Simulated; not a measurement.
Single-point calculation of AlNi

System: AlNi (Pm, 2 atoms in the cell).
Method: DFT r2SCAN, scalar-relativistic, plane waves, PAW, no spin polarisation.

The structure derives from a Materials Project entry. It belongs to a series of runs on one base structure; here: atom 1 (Al) moved by (-0.200, -0.100) A along [1 1 0] and z. Figures and captions count atoms from 1; the log counts them from 0 in places.

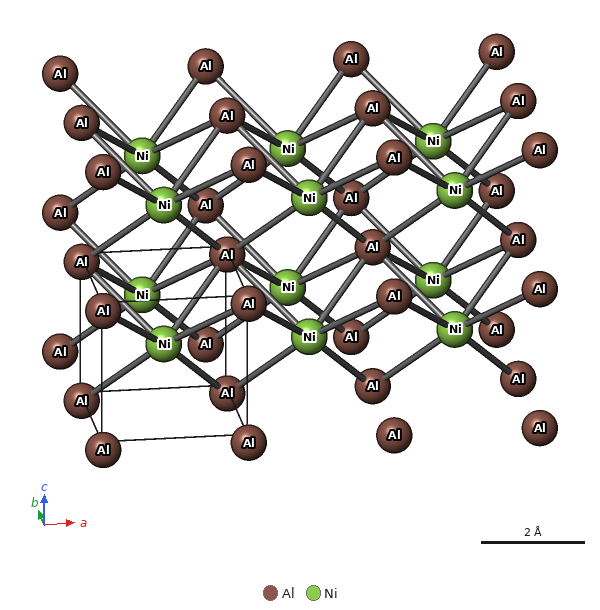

Figure 1. The structure as given in the input (ball-and-stick view of the cell of the calculation, repeated 3 × 2 × 2, seen at an oblique angle). An atom can appear more than once, as a periodic image.

Input file
```yaml
crystal:
  lattice:
    - [2.0223875562, -2.0221673115, 0.0]
    - [2.0223875562, 2.0221673115, 0.0]
    - [0.0, 0.0, 2.8700173316]
  atoms:
    - { symbol: Al, position: [3.8081e-06, -0.0699317286, -0.0348429952] }
    - { symbol: Ni, position: [0.5, 0.5, 0.5] }
basis:
  ecutwfc: 500
kpoints:
  mp_grid: { grid: [20, 20, 20] }
hamiltonian:
  xc: r2scan
scf:
  occupations: { method: gaussian, width: 0.15 }
output:
  forces: true
  stress: true
  eigenvalues: true
  write_density: true
  write_potential: true
  elf: true
  volumetric_format: npy
```

Run on 2 threads of Oxide Virtual Turin-like (Zen 5), 32 GiB of memory available, shared host.

Launch command:
```bash
dft run input.yaml --threads 2 --pin off --max-ram 5120MiB --backend cpu --events-out ev --progress --plain --runs-dir out
```

Log
```
Engine: dft, x86_64-unknown-linux-gnu
Pseudopotentials: kind: paw
Pseudopotential: Al, paw, valence charge 3, recommended cutoff 500 eV (meta_gga), Al.paw
Pseudopotential: Ni, paw, valence charge 18, recommended cutoff 500 eV (meta_gga), Ni.paw
Functional definition: r2SCAN
  parameter k0 = 0.174
  parameter k1 = 0.065
  parameter a1 = 4.9479
  exchange = r2scan_x(k0 = k0, k1 = k1, a1 = a1)
  correlation = r2scan_c
Crystal: 2 atoms, lattice volume = 23.474 Å³
Basis set: ecut = 500 eV, 619 PW (Γ), exchange–correlation on 96×96×96 points (64 copies of the dense FFT grid, shifted against one another)
Bands: 15, of which v1, the nominal top of the filled ones, is band 11 counted from 1 (10 counted from 0)
Symmetry: 1 space group operations
Space group: P1 (ITA 1), of the structure as read, at distance tolerance 2.9e-5 Å
k-points: 4004 of 8000 (time reversal used)
Non-local potential: Al, projectors of the file, l = 0: 2, l = 1: 2, l = 2: 1
Non-local potential: Ni, projectors of the file, l = 0: 3, l = 1: 2, l = 2: 3, l = 3: 1
PAW form: soft (Blöchl's): semilocal exchange-correlation on the pseudo side does not see the compensation charge
PAW frozen core: Al, regenerated for the run's functional (the file was generated under x = pbe(κ = 0.804, μ = 0.2195149727645171), c = pbe(β = 0.06672455060314922))
PAW frozen core: Ni, regenerated for the run's functional (the file was generated under x = pbe(κ = 0.804, μ = 0.2195149727645171), c = pbe(β = 0.06672455060314922))
PAW one-centre angular grid: Al, 302 points (default); XC on 160 Gauss nodes
PAW one-centre angular grid: Ni, 590 points (default); XC on 160 Gauss nodes
Initial density: superposition of atomic densities (neutral atoms: chi_scale 0, normalization atom), corrected by the library's trained network
Initial wavefunctions: pseudopotential atomic-orbital guess
Functional: x = r2scan, c = r2scan; τ floored in thin density (d = 2e-4 eV/Å³)
SCF iter   1: F=—  HF=-6386.838378 eV  |F-HF|=—  |Δ(HF+E_count)|=         —  Δρ=2.66e-2  dr2=1.27e-1  dr2_τ=6.25e-2  ethr=1.77e-3  ⟨swp⟩=4.5  Hψ=271259  notcnv=0
preconditioner: auto → none  [metal: Δε(μ)=0.000 eV  Ē_g=10.511 eV  σ=0.150 eV  W_gap=0.00  n_scr=6 (ndim 8)  ℏωp=27.6 eV  f_vac=0.000  D(μ)=0.80/eV (n_scr^D=6)  sad-step TF]
SCF iter   2: F=—  HF=-6386.902724 eV  |F-HF|=—  |Δ(HF+E_count)|=   6.43e-2  Δρ=1.87e-2  dr2=4.03e-2  dr2_τ=7.80e-4  ethr=6.04e-4  ⟨swp⟩=2.9  Hψ=148941  notcnv=0  defer=1107
SCF iter   3: F=—  HF=-6386.892865 eV  |F-HF|=—  |Δ(HF+E_count)|=   9.86e-3  Δρ=5.61e-3  dr2=5.82e-3  dr2_τ=2.16e-5  ethr=1.92e-4  ⟨swp⟩=2.1  Hψ=98058  notcnv=0  defer=1107
SCF iter   4: F=—  HF=-6386.891910 eV  |F-HF|=—  |Δ(HF+E_count)|=   9.55e-4  Δρ=1.22e-3  dr2=1.47e-4  dr2_τ=4.52e-6  ethr=2.77e-5  ⟨swp⟩=1.2  Hψ=63241  notcnv=0  defer=1107
SCF iter   5: F=—  HF=-6386.891957 eV  |F-HF|=—  |Δ(HF+E_count)|=   4.72e-5  Δρ=1.11e-3  dr2=1.84e-4  dr2_τ=9.36e-7  ethr=7.02e-7  ⟨swp⟩=2.1  Hψ=89128  notcnv=0  defer=1089
SCF iter   6: F=—  HF=-6386.891947 eV  |F-HF|=—  |Δ(HF+E_count)|=   9.59e-6  Δρ=2.88e-4  dr2=1.03e-5  dr2_τ=6.63e-8  ethr=7.02e-7  ⟨swp⟩=2.0  Hψ=76979  notcnv=0  defer=1089
SCF iter   7: F=—  HF=-6386.891939 eV  |F-HF|=—  |Δ(HF+E_count)|=   8.22e-6  Δρ=8.37e-5  dr2=8.24e-7  dr2_τ=1.29e-8  ethr=4.92e-8  ⟨swp⟩=1.4  Hψ=64726  notcnv=0  defer=1089
SCF iter   8: F=-6386.891939 eV  HF=-6386.891939 eV  |F-HF|=1.34e-8  |Δ(HF+E_count)|=   1.99e-9  Δρ=1.42e-5  dr2=2.48e-8  dr2_τ=5.73e-10  ethr=4.76e-10  ⟨swp⟩=8.2  Hψ=379801  notcnv=0
SCF 1 converged in 8 iterations: F = -6386.891939 eV  dr2 = 2.48e-8
  greatest PAW one-centre occupation: 1.001 electrons in one spin orbital (limit 2), on the Ni atom at site 1 (counted from 0), in its partial waves of l = 1
```

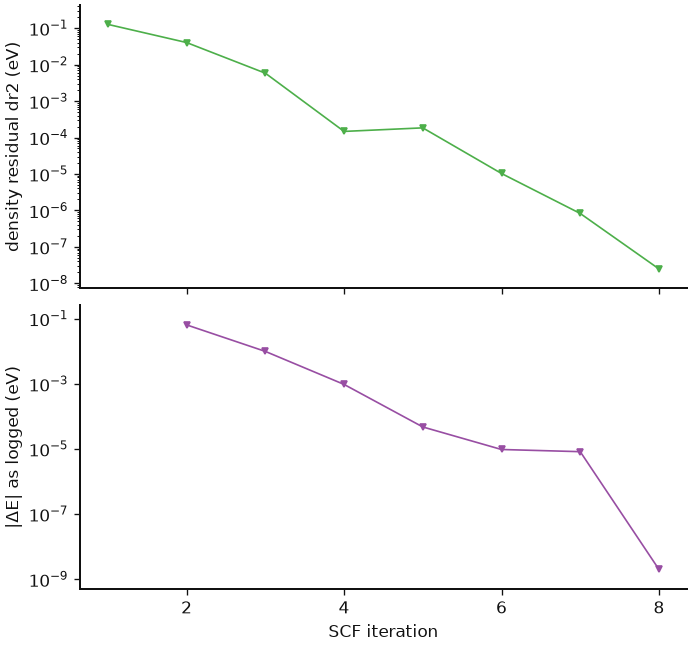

Figure 2. Convergence of the self-consistent field: density residual dr2 and size of the energy change against the SCF iteration. The residual falls almost steadily, with no more than small rises.

```
SCF converged after 8 iterations
Free energy (F): -6386.891939 eV
Harris-Foulkes:  -6386.891939 eV  (|F-HF|=1.34e-8)
Internal energy: -6386.882545 eV  (E = F + TS)
E sigma→0 (E₀):  -6386.887242 eV
Entropy (-TS):   -0.009394 eV (-4.697 meV/atom)
Fermi energy:    14.142091 eV
--- Per-component energies (eV) ---
  E_band       = -356.514755
  E_kinetic    = 312.218749
  E_local      = -4435.931692  (includes V_loc(G=0)·N_el)
  E_nonlocal   = 652.469972
  E_hartree    = 1913.443698
  E_xc         = -117.491513
  E_vxc        = -151.566034  (∫ρ·V_xc dr)
  E_paw        = -2121.130639  (= ΣΔE_a)
  E_vpaw       = -571.054321  (= ΣTr[D̂ρ^β])
  E_aug_tail   = 0.000231  (compensation charges beyond the density's cutoff)
  E_vtau       = 10.473787  (kinetic-family band-sum trace: ∫τ·v_τ [+ j·A + Jᵃ·Aᵃ] dr)
  E_ewald      = -2590.101175
  E_core_change = -0.360177  (= ΣΔE_core)
  E_smearing   = -0.009394  (= −TS)
  E_closure    = 0.000000  (closes the sum)
  Σ components = -6386.891939   (vs F -6386.891939, Δ=0.00e0)
--- Forces (eV/Å), atoms counted from 1 ---
  atom   1  Al     0.94100816     0.94191079     0.72831040
  atom   2  Ni    -0.94102176    -0.94192443    -0.72832058
  max |Σ_I F_I| component: 1.36e-5 eV/Å
--- Stress (GPa, compression-positive) ---
        3.405131      -1.177081       2.087961
       -1.177081       3.434600       2.089692
        2.087961       2.089692       3.660805
  P = ⅓ Tr σ = 3.5002 GPa (35.002 kbar)
--- Band table (eV; the first three rows and the last of 4004) ---
  k-point 0: bands = ["-92.8615", "-51.7954", "-51.7948", "-51.7711", "2.2834", "10.6345", "10.6793", "12.4294", "12.4894", "12.5075", "20.0097", "20.1692", "20.1894", "22.6726", "22.7449"]
  k-point 1: bands = ["-92.8615", "-51.7959", "-51.7947", "-51.7712", "2.3324", "10.6340", "10.6873", "12.4121", "12.4688", "12.5054", "19.3951", "20.2337", "20.2853", "22.7382", "23.2252"]
  k-point 2: bands = ["-92.8614", "-51.7974", "-51.7946", "-51.7714", "2.4790", "10.6209", "10.7164", "12.3569", "12.4102", "12.5055", "18.2692", "20.4240", "20.4776", "22.7500", "24.2104"]
  k-point 4003: bands = ["-92.8566", "-51.8170", "-51.8166", "-51.7929", "9.7155", "9.7496", "9.7628", "13.0981", "13.1209", "16.0127", "16.0493", "16.1963", "18.1233", "18.9537", "18.9888"]
```

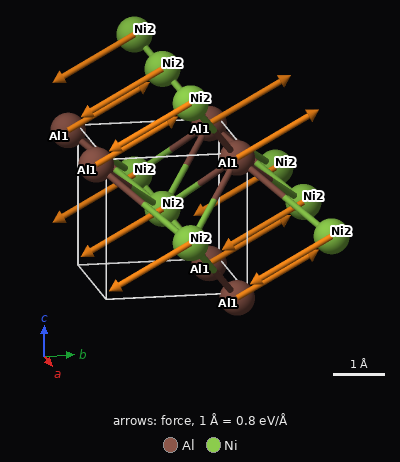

Figure 3. Forces on the atoms as orange arrows (ball-and-stick view of the cell of the calculation, seen slightly off an axis; bonded neighbours outside the cell are drawn too; atoms are numbered from 1 in the order of the input). The largest act on Ni2 (1.52 eV/Å); Al1 (1.52 eV/Å). The geometry is not a stationary point of this energy.

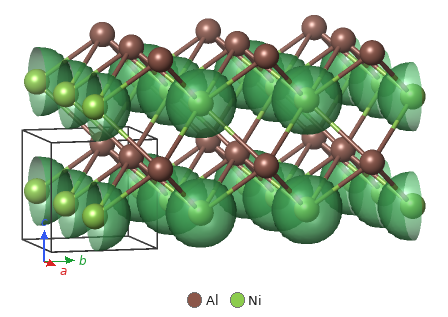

Figure 4. Isosurface of the valence pseudo-density at 0.6 e/Å³ (green), seen slightly off an axis. Sticks mark near contacts. The outline is the cell set on symmetry axes. At this value the density breaks into separate islands; it holds about 75 % of the electrons treated as valence (semicore included). It is pinched off along the Al–Ni (2.31 Å), Al–Ni (2.43 Å) and Al–Ni (2.55 Å) contacts. On the grid the lowest density along these lines, outside the cores, is 0.31 e/Å³ (Al–Ni, 2.31 Å), 0.27 e/Å³ (Al–Ni, 2.43 Å) and 0.23 e/Å³ (Al–Ni, 2.55 Å). Core electrons are frozen (PAW), so the fields are smoothed inside the atomic spheres.

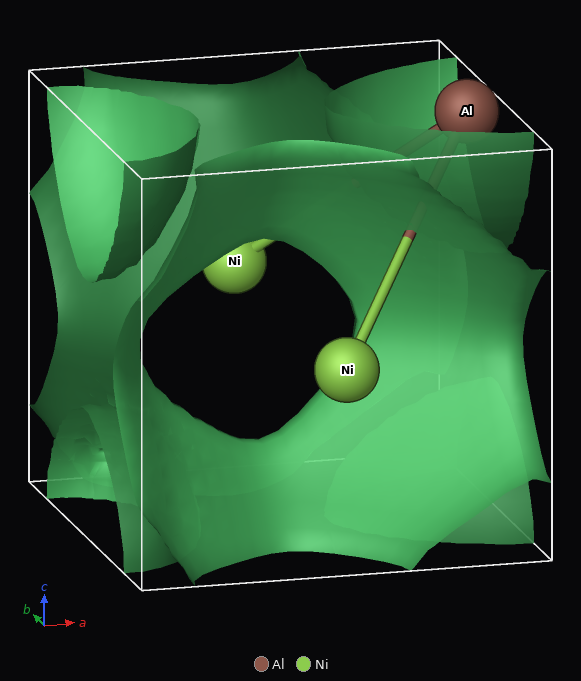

Figure 5. Isosurface of the electron localisation function at 0.45 (green), seen slightly off an axis. Core shells and regions of very low density are left out. Sticks mark near contacts. The outline is the cell set on symmetry axes. Profiles from the grid: Al–Ni (2.31 Å): the ELF is about 0.40 at the midpoint (metallic bonding. Al–Ni (2.43 Å): the ELF is about 0.40 at the midpoint, which marks nearly free electrons, as in a simple metal.

Summary

| quantity | value |
| --- | --- |
| outcome | converged |
| space group (tolerance 0.01 Å) | Pm (6) |
| electrons treated | 21 |
| free energy | −6386.8919 eV |
| Fermi energy | 14.142 eV |
| gap on the k-point mesh | none (metallic) |
| pressure | 3.50 GPa |
| largest force (length of the vector) | 1.518 eV/Å |
| wall time | 2.5 min (CPU time 4.8 min) |
| peak memory | 2.2 GiB |

Notes

The run has no spin polarisation, so a magnetic state may lie lower.
